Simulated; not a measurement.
## Ge (Germanium, Fd-3m): thermal expansion from first principles

Wanted: α(T), C_P(T) and B(T) of Germanium in the quasi-harmonic approximation.

Measurements to reproduce:
- volume expansion coefficient 16.2 1e-6/K, heat capacity C_P per formula unit 23.3 J/mol/K and bulk modulus 78 GPa near room temperature (given in “High-Throughput Prediction of Finite-Temperature Properties using the Quasi-Harmonic Approximation”, 2016, arXiv:1603.06924)

Calculated with an electronic-structure code; DFT PBEsol, scalar-relativistic, plane waves, PAW.

### Step 1. Starting point

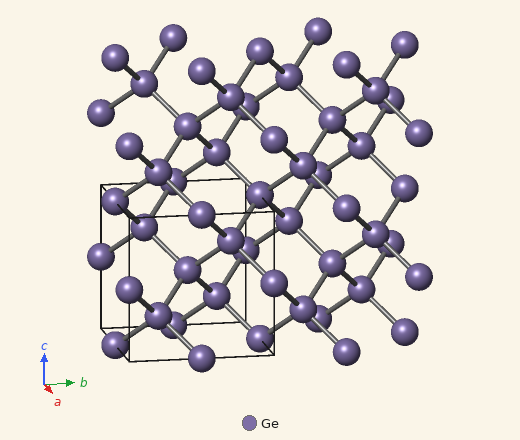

The cell as given, slightly off an axis (germanium purple). 1×2×2 cells are drawn. This picture shows the conventional cell, with its axes. Some periodic images of atoms are drawn too.

### Step 2. Probe on a coarse mesh

Before spending time, one coarse run tells the gap and the pressure of the starting cell.

The input, input.yaml:

```yaml
crystal:
  lattice:
    - [0.0, 2.82891, 2.82891]
    - [2.82891, 0.0, 2.82891]
    - [2.82891, 2.82891, 0.0]
  atoms:
    - { symbol: Ge, position: [0.0, 0.0, 0.0] }
    - { symbol: Ge, position: [0.25, 0.25, 0.25] }
kpoints:
  mp_grid: { grid: [6, 6, 6] }
hamiltonian:
  xc: pbesol
scf:
  occupations: { method: gaussian, width: 0.1 }
  lower_state_search: "off"
output:
  forces: true
  stress: true
  eigenvalues: true
```

Command:

```bash
$ dft run input.yaml --threads 8 --pin off --max-ram 16384MiB --backend cpu --events-out ev --progress --plain --runs-dir out
```

Numbers of over 12 decimals in the logs are rounded to 6 here.

The program printed:

```text
Engine: dft, aarch64-unknown-linux-gnu
Pseudopotentials: kind: paw
Pseudopotential: Ge, paw, valence charge 14, recommended cutoff 420 eV (normal), Ge.paw
Functional definition: PBEsol
  exchange = pbesol_x
  correlation = pbesol_c
Crystal: 2 atoms, lattice volume = 45.278 Å³
Basis set: ecut = 420 eV, 893 PW (Γ), exchange–correlation on 54×54×54 points (8 copies of the dense FFT grid, shifted against one another)
Bands: 18, of which v1, the nominal top of the filled ones, is band 14 counted from 1 (13 counted from 0)
Symmetry: 48 space group operations
Space group: Fd-3m (ITA 227), of the structure as read, at distance tolerance 3.6e-5 Å
k-points: 16 of 216
Non-local potential: Ge, projectors of the file, l = 0: 2, l = 1: 2, l = 2: 3, l = 3: 1
PAW form: soft (Blöchl's): semilocal exchange-correlation on the pseudo side does not see the compensation charge
PAW frozen core: Ge, regenerated for the run's functional, and the local potential with it (the file was generated under x = pbe(κ = 0.804, μ = 0.219515), c = pbe(β = 0.066725))
PAW one-centre angular grid: Ge, 590 points (default); XC on 64 Gauss nodes
Initial density: superposition of atomic densities (neutral atoms: chi_scale 0, normalization atom), corrected by the library's trained network
Initial wavefunctions: pseudopotential atomic-orbital guess
Functional: x = pbesol(κ = 0.804, μ = 0.123457), c = pbesol(β = 0.046)
SCF iter   1: F=—  HF=-8506.947790 eV  |F-HF|=—  |Δ(HF+E_count)|=         —  Δρ=1.96e-3  dr2=2.03e-3  ethr=1.77e-3  ⟨swp⟩=5.6  Hψ=1326  notcnv=0
preconditioner: auto → none  [insulator: Δε(μ)=0.113 eV  Ē_g=23.350 eV  σ=0.100 eV  W_gap=0.53  n_scr=14 (ndim 8)  ℏωp=29.2 eV  f_vac=0.080  D(μ)=0.29/eV (n_scr^D=0)  ε∞_Penn≈2.6]
SCF iter   2: F=—  HF=-8506.946546 eV  |F-HF|=—  |Δ(HF+E_count)|=   1.24e-3  Δρ=1.01e-3  dr2=3.36e-4  ethr=7.26e-6  ⟨swp⟩=2.6  Hψ=600  notcnv=0
SCF iter   3: F=—  HF=-8506.946652 eV  |F-HF|=—  |Δ(HF+E_count)|=   1.06e-4  Δρ=2.74e-4  dr2=2.33e-5  ethr=1.20e-6  ⟨swp⟩=2.0  Hψ=513  notcnv=0
SCF iter   4: F=—  HF=-8506.946625 eV  |F-HF|=—  |Δ(HF+E_count)|=   2.71e-5  Δρ=8.49e-5  dr2=2.23e-6  ethr=8.30e-8  ⟨swp⟩=2.0  Hψ=513  notcnv=0
SCF iter   5: F=—  HF=-8506.946625 eV  |F-HF|=—  |Δ(HF+E_count)|=   7.64e-7  Δρ=2.90e-5  dr2=2.60e-7  ethr=7.95e-9  ⟨swp⟩=2.0  Hψ=507  notcnv=0
SCF iter   6: F=-8506.946625 eV  HF=-8506.946625 eV  |F-HF|=2.28e-9  |Δ(HF+E_count)|=   5.42e-8  Δρ=4.53e-6  dr2=5.33e-9  ethr=3.57e-10  ⟨swp⟩=5.0  Hψ=1290  notcnv=0
SCF 1 converged in 6 iterations: F = -8506.946625 eV  dr2 = 5.33e-9
  greatest PAW one-centre occupation: 0.998 electrons in one spin orbital (limit 2), on the Ge atom at site 1 (counted from 0), in its partial waves of l = 2
SCF converged after 6 iterations
Free energy (F): -8506.946625 eV
Harris-Foulkes:  -8506.946625 eV  (|F-HF|=2.28e-9)
Internal energy: -8506.945205 eV  (E = F + TS)
E sigma→0 (E₀):  -8506.945915 eV
Entropy (-TS):   -0.001420 eV (-0.710 meV/atom)
Fermi energy:    8.474093 eV
--- Per-component energies (eV) ---
  E_band       = -302.091372
  E_kinetic    = 223.377623
  E_local      = -4944.783197  (includes V_loc(G=0)·N_el)
  E_nonlocal   = 840.574860
  E_hartree    = 2167.711826
  E_xc         = -150.017341
  E_vxc        = -129.578966  (∫ρ·V_xc dr)
  E_paw        = -3958.510845  (= ΣΔE_a)
  E_vpaw       = -627.110855  (= ΣTr[D̂ρ^β])
  E_aug_tail   = 0.000703  (compensation charges beyond the density's cutoff)
  E_ewald      = -2687.134708
  E_core_change = 1.835872  (= ΣΔE_core)
  E_smearing   = -0.001420  (= −TS)
  E_closure    = 0.000000  (closes the sum)
  Σ components = -8506.946625   (vs F -8506.946625, Δ=0.00e0)
--- Forces (eV/Å), atoms counted from 1 ---
  atom   1  Ge     0.00000000    -0.00000000    -0.00000000
  atom   2  Ge     0.00000000     0.00000000    -0.00000000
  max |Σ_I F_I| component: 3.70e-17 eV/Å
--- Stress (GPa, compression-positive) ---
        0.718491      -0.000000       0.000000
       -0.000000       0.718491      -0.000000
        0.000000      -0.000000       0.718491
  P = ⅓ Tr σ = 0.7185 GPa (7.185 kbar)
--- Band table (eV; the first three rows and the last of 16) ---
  k-point 0: bands = [... 10 lower, -4.3456, 8.4337, 8.4507, 8.4507, 8.4507, 10.9728, 10.9728, 10.9728]
  k-point 1: bands = [... 10 lower, -4.0084, 5.2631, 7.9255, 7.9255, 9.3575, 11.6662, 11.6662, 12.5572]
  k-point 2: bands = [... 10 lower, -3.0728, 2.3384, 7.2796, 7.2796, 8.7944, 12.1873, 12.1873, 15.3941]
  k-point 15: bands = [... 10 lower, -0.3768, -0.3768, 4.6877, 4.6877, 11.0772, 11.0772, 14.9621, 14.9621]
```

The job ended after 0.33 s (8 threads of Arm Neoverse V1, shared host; peak memory 0.3 GiB; 1.2 s of CPU time).

In the SCF lines HF is the Harris–Foulkes energy and dr2 the Hartree energy of the density residual, in eV; the loop may stop once dr2 is under the threshold and the program's other checks hold. Hψ counts applications of the Hamiltonian.

Numbers from this step:

* pressure: 0.7185 GPa
* volume per atom: 22.64 Å³/atom
* gap on the k-mesh: 0 eV

The start is under 0.72 GPa at this level and looks like a metal on this mesh.

### Step 3. Finding the static equilibrium

Phonons are second derivatives about a minimum, so cell and atoms are relaxed first, inside the symmetry of the start.

Edit input.yaml of step 2 so:

```diff
@@ -9,3 +9,3 @@
 kpoints:
-  mp_grid: { grid: [6, 6, 6] }
+  mp_grid: { grid: [14, 14, 14] }
 hamiltonian:
@@ -19 +19,6 @@
   eigenvalues: true
+relax:
+  adjacent_minimum: "off"
+  f_tol: 0.005
+  max_steps: 80
+  cell: { stress_tol: 0.05 }
```

The program printed:

```text
[...]
Crystal: 2 atoms, lattice volume = 45.278 Å³
Basis set: ecut = 420 eV, 893 PW (Γ), exchange–correlation on 54×54×54 points (8 copies of the dense FFT grid, shifted against one another)
Bands: 18, of which v1, the nominal top of the filled ones, is band 14 counted from 1 (13 counted from 0)
Symmetry: 48 space group operations
[...]
k-points: 104 of 2744
[...]
SCF iter   1: F=—  HF=-8506.994430 eV  |F-HF|=—  |Δ(HF+E_count)|=         —  Δρ=2.54e-3  dr2=3.48e-3  ethr=1.77e-3  ⟨swp⟩=5.7  Hψ=8772  notcnv=0
[...]
SCF iter   6: F=-8506.993072 eV  HF=-8506.993072 eV  |F-HF|=2.09e-9  |Δ(HF+E_count)|=   3.60e-8  Δρ=2.07e-6  dr2=9.13e-10  ethr=3.42e-10  ⟨swp⟩=5.0  Hψ=8417  notcnv=0
SCF 1 converged in 6 iterations: F = -8506.993072 eV  dr2 = 9.13e-10
[...]
relax step   1: F+E_penalty+E_count = -8506.99307175 eV  Δ(F+E_penalty+E_count) = +0.000e0 eV  max|allowed force component| = 1.850e-17 eV/Å  Δτ_max = 0.0000 Å  P = +0.654 GPa  Ω = 45.278 Å³  (6 SCF iters, dr2 threshold 1.00e-7 eV, accepted)
Crystal: 2 atoms, lattice volume = 45.629 Å³
[...]
iter 1 solved again at ethr=3.11e-7 eV; its pass at ethr=3.10e-3 eV (dr2=8.71e-5 eV) is discarded
[...]
SCF iter   5: F=-8506.993867 eV  HF=-8506.993867 eV  |F-HF|=5.31e-8  |Δ(HF+E_count)|=   1.88e-7  Δρ=8.75e-6  dr2=2.50e-8  ethr=5.10e-10  ⟨swp⟩=5.0  Hψ=8174  notcnv=0
SCF 2 converged in 5 iterations: F = -8506.993867 eV  dr2 = 2.50e-8
relax step   2: F+E_penalty+E_count = -8506.99386709 eV  Δ(F+E_penalty+E_count) = -7.953e-4 eV  max|allowed force component| = 1.561e-17 eV/Å  Δτ_max = 0.0000 Å  P = +0.122 GPa  Ω = 45.629 Å³  energy of the carried Pulay correction = -5.085e-5 eV  (5 SCF iters, dr2 threshold 2.00e-7 eV, accepted)
Crystal: 2 atoms, lattice volume = 45.710 Å³
[...]
SCF iter   5: F=-8506.993887 eV  HF=-8506.993887 eV  |F-HF|=2.46e-9  |Δ(HF+E_count)|=   9.33e-9  Δρ=1.53e-6  dr2=9.98e-10  ethr=5.32e-11  ⟨swp⟩=3.5  Hψ=5452  notcnv=0
SCF 3 converged in 5 iterations: F = -8506.993887 eV  dr2 = 9.98e-10
relax step   3: F+E_penalty+E_count = -8506.99388713 eV  Δ(F+E_penalty+E_count) = -2.004e-5 eV  max|allowed force component| = 6.476e-17 eV/Å  Δτ_max = 0.0000 Å  P = +0.002 GPa  Ω = 45.710 Å³  energy of the carried Pulay correction = -6.260e-5 eV  (5 SCF iters, dr2 threshold 3.74e-8 eV, accepted)
[...]
SCF iter   1: F=—  HF=-8506.993954 eV  |F-HF|=—  |Δ(HF+E_count)|=         —  Δρ=5.39e-6  dr2=2.79e-9  ethr=2.35e-7  ⟨swp⟩=2.4  Hψ=12827  notcnv=0
eigensolver tolerance schedule: the retry pair's looser diagonalisation over-reported the residual by 23567.23 of it (diagonalisation noise at an unbounded share of the residual, at the tolerance the schedule requests for it); recorded, not acted on — ethr = c·dr2/N_el stays at c = 1.0e-1
SCF iter   2: F=—  HF=-8506.993952 eV  |F-HF|=—  |Δ(HF+E_count)|=   2.63e-6  Δρ=5.31e-6  dr2=5.48e-9  ethr=9.96e-12  ⟨swp⟩=3.0  Hψ=4527  notcnv=0
[...]
SCF iter   5: F=-8506.993952 eV  HF=-8506.993952 eV  |F-HF|=7.28e-12  |Δ(HF+E_count)|=  8.55e-11  Δρ=1.21e-7  dr2=9.56e-12  ethr=1.00e-12  ⟨swp⟩=5.0  Hψ=7079  notcnv=0
SCF 4 converged in 5 iterations: F = -8506.993952 eV  dr2 = 9.56e-12
relax step   4: F+E_penalty+E_count = -8506.99395170 eV  Δ(F+E_penalty+E_count) = -6.457e-5 eV  max|allowed force component| = 3.585e-17 eV/Å  Δτ_max = 0.0000 Å  P = +0.002 GPa  Ω = 45.710 Å³  stress off target by 2.39e-3 GPa  SCF on the basis re-selected at this cell (its energy is not comparable with the rows above)  (5 SCF iters)
basis re-selected at this cell: Δ(F+E_penalty+E_count) = -6.457e-5 eV, ΔP = +0.000 GPa vs the last step (what re-selecting the basis moved, of the pressure what is left beyond the Pulay correction that the steps carried, after the strain that the cell walked since its last selection, with what the two solves' SCF thresholds leave and, on support functions, any second-order correction that the steps lacked; it is no m [...]
SCF converged after 5 iterations
Free energy (F): -8506.993952 eV
[...]
Internal energy: -8506.993706 eV  (E = F + TS)
E sigma→0 (E₀):  -8506.993829 eV
Entropy (-TS):   -0.000246 eV (-0.123 meV/atom)
Fermi energy:    8.330601 eV
[...]
--- Stress (GPa, compression-positive) ---
        0.002386      -0.000000       0.000000
       -0.000000       0.002386      -0.000000
        0.000000      -0.000000       0.002386
  P = ⅓ Tr σ = 0.0024 GPa (0.024 kbar)
--- Band table (eV; the first three rows and the last of 104) ---
  k-point 0: bands = [... 10 lower, -4.4074, 8.2119, 8.3153, 8.3153, 8.3153, 10.8378, 10.8378, 10.8378]
  k-point 1: bands = [... 10 lower, -4.3454, 6.9663, 8.1901, 8.1901, 9.1324, 11.0046, 11.0046, 11.1013]
  k-point 2: bands = [... 10 lower, -4.1611, 5.5816, 7.9041, 7.9041, 9.2458, 11.3862, 11.3862, 11.9994]
  k-point 103: bands = [... 10 lower, -0.4578, -0.4578, 4.4571, 4.4571, 11.9182, 11.9182, 13.6246, 13.6246]
--- Relaxed structure (3 steps of the walk, 3 accepted, 1 SCFs on fresh bases) ---
  F+E_penalty+E_count = -8506.99395170 eV   max|allowed force component| = 3.585e-17 eV/Å   (the final SCF, on the basis selected at the relaxed cell)
  cell:  # Å, volume = 45.7102 Å³
    - [0, 2.837882, 2.837882]
    - [2.837882, 0, 2.837882]
    - [2.837882, 2.837882, 0]
  atoms:
    - { symbol: Ge, position: [0, 0, 0] }
    - { symbol: Ge, position: [0.25, 0.25, 0.25] }
```

Wall time 2.9 s (8 threads); peak memory 0.43 GiB; 19 s of CPU time.

The steps of the relaxation:

| step | energy less that of the first step (eV) | largest force component (eV/Å) | pressure (GPa) | volume (Å³) |
| --- | --- | --- | --- | --- |
| 1 | 0.0000 | 0.0000 | 0.65 | 45.28 |
| 2 | -0.0008 | 0.0000 | 0.12 | 45.63 |
| 3 | -0.0008 | 0.0000 | 0.00 | 45.71 |
| 4* | -0.0009 | 0.0000 | 0.00 | 45.71 |

Relaxation steps marked * repeat the geometry before them on a plane-wave basis chosen anew for their cell, so energy and pressure can jump there.

Forces are held to the 48 operations that the run works with; a distortion that breaks them can't arise in this run.

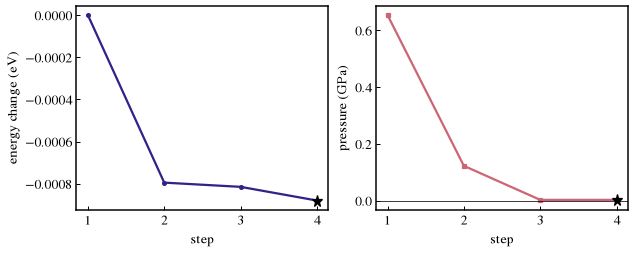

Energy and pressure along the relaxation. Stars mark steps on a basis chosen anew.

| conventional cell, symmetrised | before | after | change |
| --- | --- | --- | --- |
| a (Å) | 5.658 | 5.676 | +0.3 % |
| b (Å) | 5.658 | 5.676 | +0.3 % |
| c (Å) | 5.658 | 5.676 | +0.3 % |
| volume (Å³/atom) | 22.64 | 22.86 | +1.0 % |

The relaxed structure:

```xyz
2
Lattice="0.0000 2.8379 2.8379 2.8379 0.0000 2.8379 2.8379 2.8379 0.0000" Properties=species:S:1:pos:R:3 pbc="T T T"
Ge    0.0000    0.0000    0.0000
Ge    1.4189    1.4189    1.4189
```

Numbers from this step:

| Item | Value |
| --- | --- |
| pressure | 0.002386 GPa |
| volume per atom | 22.86 Å³/atom |

The relaxation ends with a pressure of 0.00 GPa.

### Step 4. Relaxing to small residual forces and stress

The relaxation is repeated with tighter thresholds on force and stress, since phonons are sensitive to what is left; a change of mesh or smearing in the input moves the cell too.

The input, input.yaml:

```yaml
crystal:
  lattice:
    - [0.0, 2.8378824038, 2.8378824038]
    - [2.8378824038, 0.0, 2.8378824038]
    - [2.8378824038, 2.8378824038, 0.0]
  atoms:
    - { symbol: Ge, position: [0.0, 0.0, 0.0] }
    - { symbol: Ge, position: [0.25, 0.25, 0.25] }
kpoints:
  mp_grid: { grid: [16, 16, 16] }
hamiltonian:
  xc: pbesol
scf:
  occupations: { method: methfessel_paxton, width: 0.2 }
  lower_state_search: "off"
output:
  forces: true
  stress: true
  eigenvalues: true
  write_density: true
  write_potential: true
  elf: true
  volumetric_format: npy
relax:
  adjacent_minimum: "off"
  f_tol: 0.001
  max_steps: 60
  cell: { stress_tol: 0.01 }
```

The program printed:

```text
[...]
Crystal: 2 atoms, lattice volume = 45.710 Å³
Basis set: ecut = 420 eV, 893 PW (Γ), exchange–correlation on 54×54×54 points (8 copies of the dense FFT grid, shifted against one another)
Bands: 18, of which v1, the nominal top of the filled ones, is band 14 counted from 1 (13 counted from 0)
Symmetry: 48 space group operations
[...]
k-points: 145 of 4096
[...]
SCF iter   1: F=—  HF=-8506.995318 eV  |F-HF|=—  |Δ(HF+E_count)|=         —  Δρ=2.70e-3  dr2=4.01e-3  ethr=1.77e-3  ⟨swp⟩=5.0  Hψ=11150  notcnv=0
[...]
SCF iter   8: F=-8506.994088 eV  HF=-8506.994088 eV  |F-HF|=9.98e-9  |Δ(HF+E_count)|=   5.34e-8  S|Δr|=    0.00e0  Δρ=4.79e-6  dr2=4.32e-9  ethr=2.14e-10  ⟨swp⟩=7.2  Hψ=15254  notcnv=0
SCF 1 converged in 8 iterations: F = -8506.994088 eV  dr2 = 4.32e-9
[...]
relax step   1: F+E_penalty+E_count = -8506.99408812 eV  Δ(F+E_penalty+E_count) = +0.000e0 eV  max|allowed force component| = 1.850e-17 eV/Å  Δτ_max = 0.0000 Å  P = +0.002 GPa  Ω = 45.710 Å³  (8 SCF iters, dr2 threshold 1.00e-7 eV, accepted)
[...]
SCF iter   5: F=-8506.994088 eV  HF=-8506.994088 eV  |F-HF|=0.00e0  |Δ(HF+E_count)|=  7.28e-12  S|Δr|=    0.00e0  Δρ=3.02e-8  dr2=4.32e-13  ethr=1.00e-12  ⟨swp⟩=4.9  Hψ=9546  notcnv=0
SCF 2 converged in 5 iterations: F = -8506.994088 eV  dr2 = 4.32e-13
relax step   2: F+E_penalty+E_count = -8506.99408813 eV  Δ(F+E_penalty+E_count) = -5.639e-9 eV  max|allowed force component| = 4.626e-18 eV/Å  Δτ_max = 0.0000 Å  P = +0.002 GPa  Ω = 45.710 Å³  stress off target by 1.88e-3 GPa  SCF on the basis re-selected at this cell (its energy is not comparable with the rows above)  (5 SCF iters)
[...]
SCF converged after 5 iterations
Stability not checked: this state was not tested for a lower state beside it, because cold or Methfessel-Paxton smearing, or corrected tetrahedra, fill the levels in a way that the test cannot read (fill_not_monotonic; see scf.lower_state_search)
Free energy (F): -8506.994088 eV
[...]
Internal energy: -8506.994222 eV  (E = F + TS)
E sigma→0 (E₀):  -8506.994122 eV
Entropy (-TS):   0.000134 eV (0.067 meV/atom)
Fermi energy:    8.333911 eV
Step filling:    the computed levels leave a gap of 0.0000 eV = 0.0 smearing widths at the electron count; against every level under it full and every level over it empty, smearing changes F+E_penalty+E_count by +0.094 meV and its σ→0 estimate by +0.060 meV
[...]
--- Stress (GPa, compression-positive) ---
        0.001876       0.000000       0.000000
       -0.000000       0.001876       0.000000
       -0.000000      -0.000000       0.001876
  P = ⅓ Tr σ = 0.0019 GPa (0.019 kbar)
--- Band table (eV; the first three rows and the last of 145) ---
  k-point 0: bands = [... 10 lower, -4.4075, 8.2118, 8.3152, 8.3152, 8.3152, 10.8377, 10.8377, 10.8377]
  k-point 1: bands = [... 10 lower, -4.3600, 7.1368, 8.2175, 8.2175, 9.0665, 10.9676, 10.9676, 11.0328]
  k-point 2: bands = [... 10 lower, -4.2186, 5.9277, 7.9825, 7.9825, 9.2691, 11.2824, 11.2824, 11.7305]
  k-point 144: bands = [... 10 lower, -0.4529, -0.4529, 4.4237, 4.4237, 12.5584, 12.5584, 12.9419, 12.9419]
--- Relaxed structure (1 steps of the walk, 1 accepted, 1 SCFs on fresh bases) ---
[...]
cell:  # Å, volume = 45.7102 Å³
    - [0.0, 2.8378824038, 2.8378824038]
    - [2.8378824038, 0.0, 2.8378824038]
    - [2.8378824038, 2.8378824038, 0.0]
  atoms:
    - { symbol: Ge, position: [0.0, 0.0, 0.0] }
    - { symbol: Ge, position: [0.25, 0.25, 0.25] }
```

Wall time 2.5 s (8 threads); peak memory 0.46 GiB.

Little changed from the start: no atom moved by 0.005 Å and no cell edge by 0.1 %.

Numbers from this step:

* pressure: 0.001876 GPa

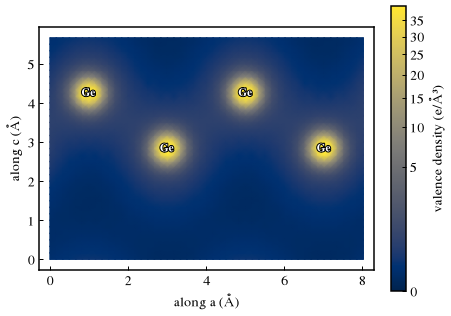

Valence density in the ac plane of a cell with a along [110], b along [-110] and c along [001] of the cube at fractional y = 0.000, with atoms of Ge within 0.2 Å of it. It is the smooth field of the valence electrons, not physical close to the nuclei. The map starts off the cell's origin, so that atoms lie inside it. The colour scale is stretched toward low values.

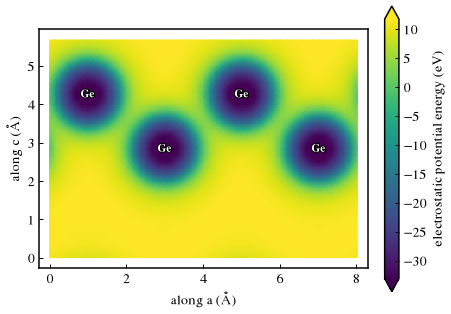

Electrostatic potential energy in the ac plane of a cell with a along [110], b along [-110] and c along [001] of the cube at fractional y = 0.000, with atoms of Ge within 0.2 Å of it. With pseudopotentials it is smooth inside the atoms' cores, unlike the true potential. The map starts off the cell's origin, so that atoms lie inside it.

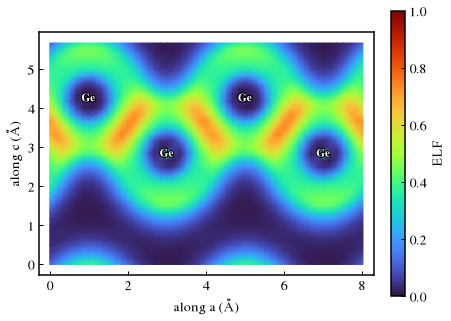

ELF in the ac plane of a cell with a along [110], b along [-110] and c along [001] of the cube at fractional y = 0.000, with atoms of Ge within 0.2 Å of it. It is the smooth field of the valence electrons, not physical close to the nuclei. The map starts off the cell's origin, so that atoms lie inside it.

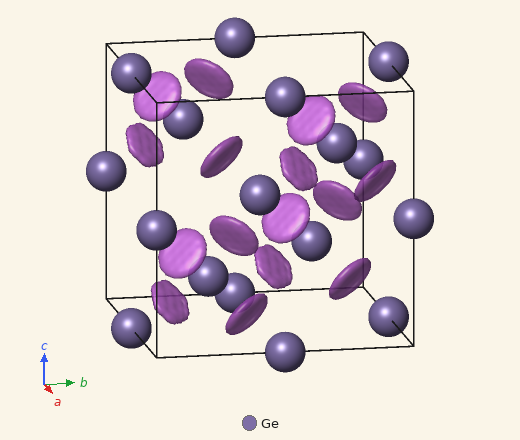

Surface of ELF = 0.68.

The residual pressure is 0.0019 GPa, small enough for phonons.

### Step 5. A new level, relaxed again

The functional, the potentials or the cutoff change, so the crystal is relaxed again at the new setting.

Edit input.yaml of step 4 so:

```diff
@@ -19,6 +19,4 @@
   eigenvalues: true
-  write_density: true
-  write_potential: true
-  elf: true
-  volumetric_format: npy
+basis:
+  ecutwfc: 550.0
 relax:
```

The program printed:

```text
[...]
Crystal: 2 atoms, lattice volume = 45.710 Å³
Basis set: ecut = 550 eV, 1363 PW (Γ), exchange–correlation on 64×64×64 points (8 copies of the dense FFT grid, shifted against one another)
Bands: 18, of which v1, the nominal top of the filled ones, is band 14 counted from 1 (13 counted from 0)
Symmetry: 48 space group operations
[...]
k-points: 145 of 4096
[...]
k-point 144: bands = [... 10 lower, -0.4530, -0.4530, 4.4234, 4.4234, 12.5580, 12.5580, 12.9412, 12.9412]
--- Relaxed structure (1 steps of the walk, 1 accepted, 1 SCFs on fresh bases) ---
[...]
cell:  # Å, volume = 45.7102 Å³
    - [0.0, 2.8378824038, 2.8378824038]
    - [2.8378824038, 0.0, 2.8378824038]
    - [2.8378824038, 2.8378824038, 0.0]
  atoms:
    - { symbol: Ge, position: [0.0, 0.0, 0.0] }
    - { symbol: Ge, position: [0.25, 0.25, 0.25] }
[key lines of the parts left out:]
SCF converged after 6 iterations
Free energy (F): -8506.996415 eV
Fermi energy:    8.333593 eV
P = ⅓ Tr σ = 0.0045 GPa (0.045 kbar)
```

Run time: 3.3 s. Hardware: 8 threads; peak memory 0.52 GiB; 23 s of CPU time.

Little changed from the start: no atom moved by 0.005 Å and no cell edge by 0.1 %.

Numbers from this step:

```yaml
pressure: 0.004455 GPa
```

The residual pressure is 0.0045 GPa, small enough for phonons.

[end of part 1 of 3]

[Logs are printed without paths, hosts, clocks, repeated set-up lines and the standing remarks that a program may print on its own settings, such as how far it seeks lower states.]

[Hosts, paths, dates, database ids (printed as entryN), source tags and the programs' standing remarks are cut or masked in the printed files.]

[A step with changed settings may run another functional than the one named; its input shows which.]

[Pressures of single members of a volume series are the stress at the run's cutoff; with an incomplete basis they can lie off −dE/dV of the same runs, and they are not shown converged.]
